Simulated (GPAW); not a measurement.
# Local fields in the response of LiCl

LiCl in the cubic space group Fm3̄m, a = 4.989 Å. The response was computed with LDA in GPAW, in the random-phase approximation with local fields, on a mesh of 18 × 18 × 18 k-points, with Lorentzian lines of 0.20 eV full width, widened afterwards by a Gaussian of 0.29 eV to dampen the ripples of the k-mesh.

An outer field makes the electrons answer unevenly within the cell, and that unevenness acts back on them. Leaving it out gives the dashed curve.

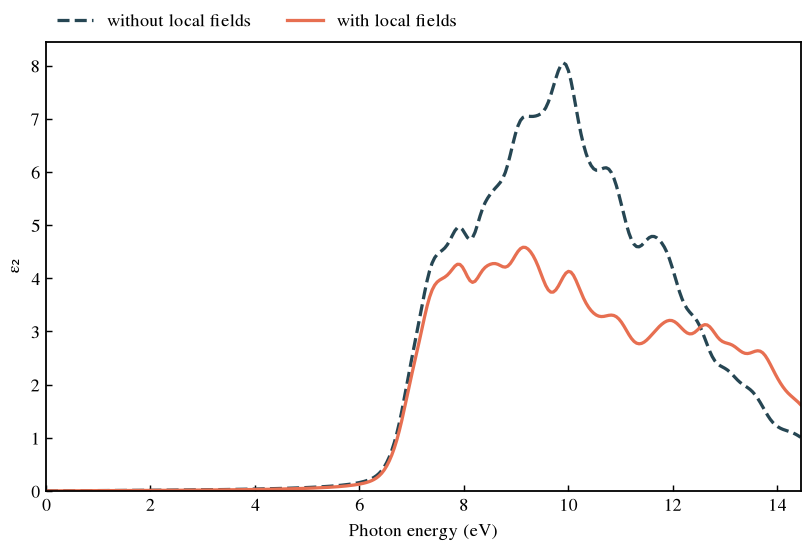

Local fields take the electrons' dielectric constant ε∞ from 3.48 to 2.97, a change of −14.8 %. Over the range shown they shrink the area under ε₂ by 25 %.

Small bumps, above all near the onset, can be left over from the k-mesh. The attraction between electron and hole is left out; with a gap this wide it binds excitons that shape the first part of a measured spectrum. LDA as a rule gives too small a gap, so direct absorption probably starts at a higher energy in the real crystal.

Measured cost of this study's runs, whether or not they are used above (GPAW, LDA, LiCl, 2 atoms, cutoff 450 eV), all on 1 thread of Arm Neoverse V1, shared host:

| run | k-mesh | local-field cutoff | wall time |
| --- | --- | --- | --- |
| SCF | 8×8×8 | – | 4.5 s |
| states at fixed density | 18×18×18 | – | 67 s |
| dielectric function | 18×18×18 | 60 eV | 10 s |

Each time is that of one step. Some steps read the files of earlier runs, which need not all be listed here.
